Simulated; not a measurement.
# Single-point calculation of C2H11NSi

The run: single-point calculation of C2H11NSi. Method and program: RKS PBE0-D4/def2-TZVPP.

The geometry is the product side of a reaction. The reaction was set up to form Si1–H9 and N2–H8 and to break Si1–N2 and H8–H9 (atoms counted from 1 in the order of the input); sticks are drawn by distance alone. The geometry comes from this level: PBE0-D4/def2-TZVP.

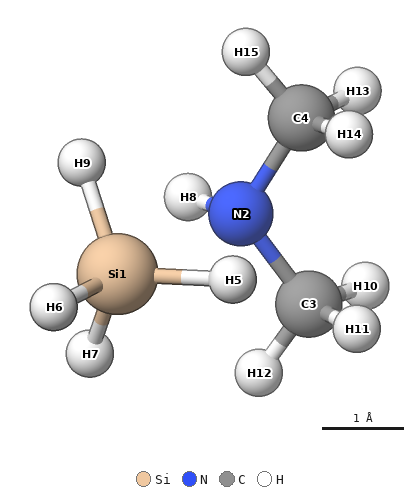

The structure (ball-and-stick view, seen at a tilt; atoms are numbered from 1 in the order of the input).

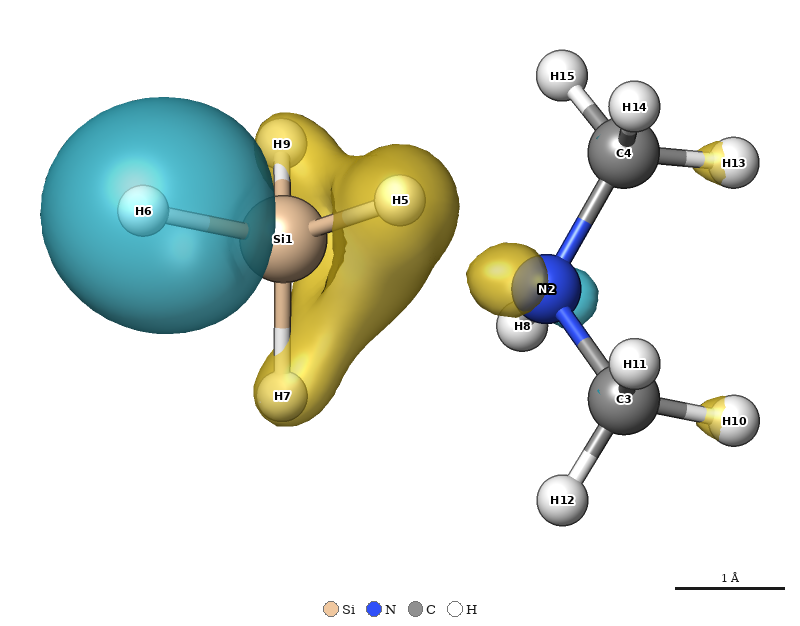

The HOMO−1 at ±0.15 Å⁻³ᐟ² (yellow and cyan are the two phases), seen at a tilt. By Hirshfeld shares it lies mainly on Si1 (40 %) and H6 (35 %). Its energy is −8.98 eV.

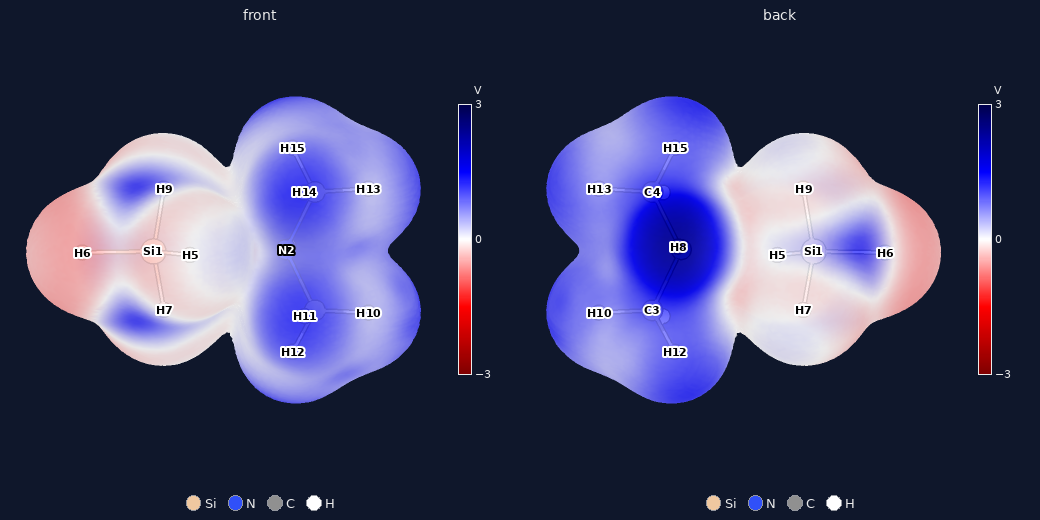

The electrostatic potential painted on the density surface at 0.004 e/bohr³, seen face on and from behind; the colour scale runs from red (negative) to blue (positive). A positive charge is drawn to the negative regions and a negative charge to the positive ones.

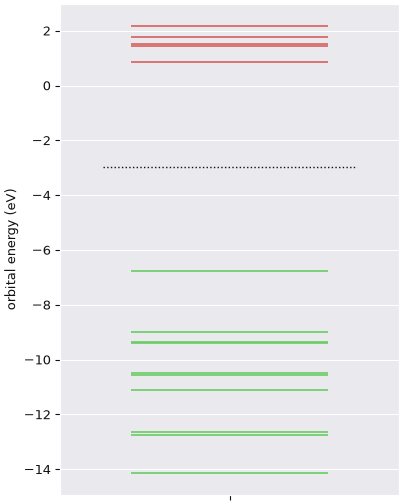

Orbital energies near the frontier; the dotted line parts filled from empty levels, and levels within 0.02 eV of each other stand side by side. Highest filled −6.78 eV, lowest empty 0.86 eV, 7.64 eV apart.

These pictures come from the run below.

### The input
```yaml
crystal:
  periodic: [false, false, false]
  atoms:
    - {symbol: Si, position_ang: [1.074656, 1.550733, 1.046902]}
    - {symbol: N, position_ang: [0.025931, -0.718989, -0.138214]}
    - {symbol: C, position_ang: [0.021053, -0.523076, -1.570579]}
    - {symbol: C, position_ang: [-1.291762, -0.948744, 0.410605]}
    - {symbol: H, position_ang: [-0.156502, 1.958839, 0.324376]}
    - {symbol: H, position_ang: [1.610070, 2.802099, 1.672759]}
    - {symbol: H, position_ang: [2.143860, 1.065788, 0.138999]}
    - {symbol: H, position_ang: [0.645893, -1.479393, 0.109248]}
    - {symbol: H, position_ang: [0.803168, 0.622370, 2.172627]}
    - {symbol: H, position_ang: [-0.447068, -1.349195, -2.127512]}
    - {symbol: H, position_ang: [-0.530137, 0.392143, -1.805370]}
    - {symbol: H, position_ang: [1.043627, -0.395634, -1.930491]}
    - {symbol: H, position_ang: [-1.821414, -1.795218, -0.052694]}
    - {symbol: H, position_ang: [-1.902113, -0.052855, 0.264438]}
    - {symbol: H, position_ang: [-1.219262, -1.128768, 1.484706]}
basis:
  gaussian: {orbitals: def2-TZVPP}
hamiltonian: {xc: pbe0, dispersion: d4}
output: {orbitals: {seedname: orbitals}}
```

Launched with:
```bash
dft run in.yaml --threads 8 --pin off --events-out ev --progress --plain --max-ram 19148MiB
```

### What the program printed
```
Functional definition: PBE0
  name "PBE0"
  cite "Adamo & Barone, J. Chem. Phys. 110, 6158 (1999) doi:10.1063/1.478522"
  cite "Perdew, Burke & Ernzerhof, Phys. Rev. Lett. 77, 3865 (1996) doi:10.1103/PhysRevLett.77.3865"
  parent pbe
  parameter a = 0.25
  parameter kappa = 0.804
  parameter beta = 0.06672455060314922
  exchange = (1 - a)*pbe_x(kappa = kappa, mu = beta*pi^2/3) + a*exact_x
  correlation = pbe_c(beta = beta)
1455 factors; their error is unknown
mean field evaluation 1: about -11606.5696 eV, gradient 5.8e1 eV
mean field evaluation 2: about -11601.1149 eV, gradient 7.5e1 eV
mean field evaluation 4: about -11614.0812 eV, gradient 3.7e0 eV
mean field evaluation 8: about -11614.0997 eV, gradient 2.2e-2 eV
mean field evaluation 16: about -11614.1055 eV, gradient 3.2e-5 eV
mean field -11614.10551028 eV, -426.8105051793 hartree, gradient 3.2e-5 eV, S^2 0.000000; 0 other end points of the search recorded, 0 dependent functions left out
reference -11614.10554742 eV, -426.8105065443 hartree; 22, 22 occupied and 267, 267 virtual orbitals, 1455 factors
Total energy: -11614.33485016 eV, -426.8189332643 hartree
```

### Results in brief

```tsv
quantity	value
outcome	converged
total energy	−11614.3349 eV
mean-field energy	−11614.1055 eV
dispersion energy	−0.2293 eV
SCF solution under orbital rotations	stable
HOMO	−6.78 eV
LUMO	0.86 eV
hardware	8 threads of Arm Neoverse V1, 23 GiB of memory available, shared host
wall time	1.9 s (CPU time 13 s)
peak memory	0.71 GiB
```
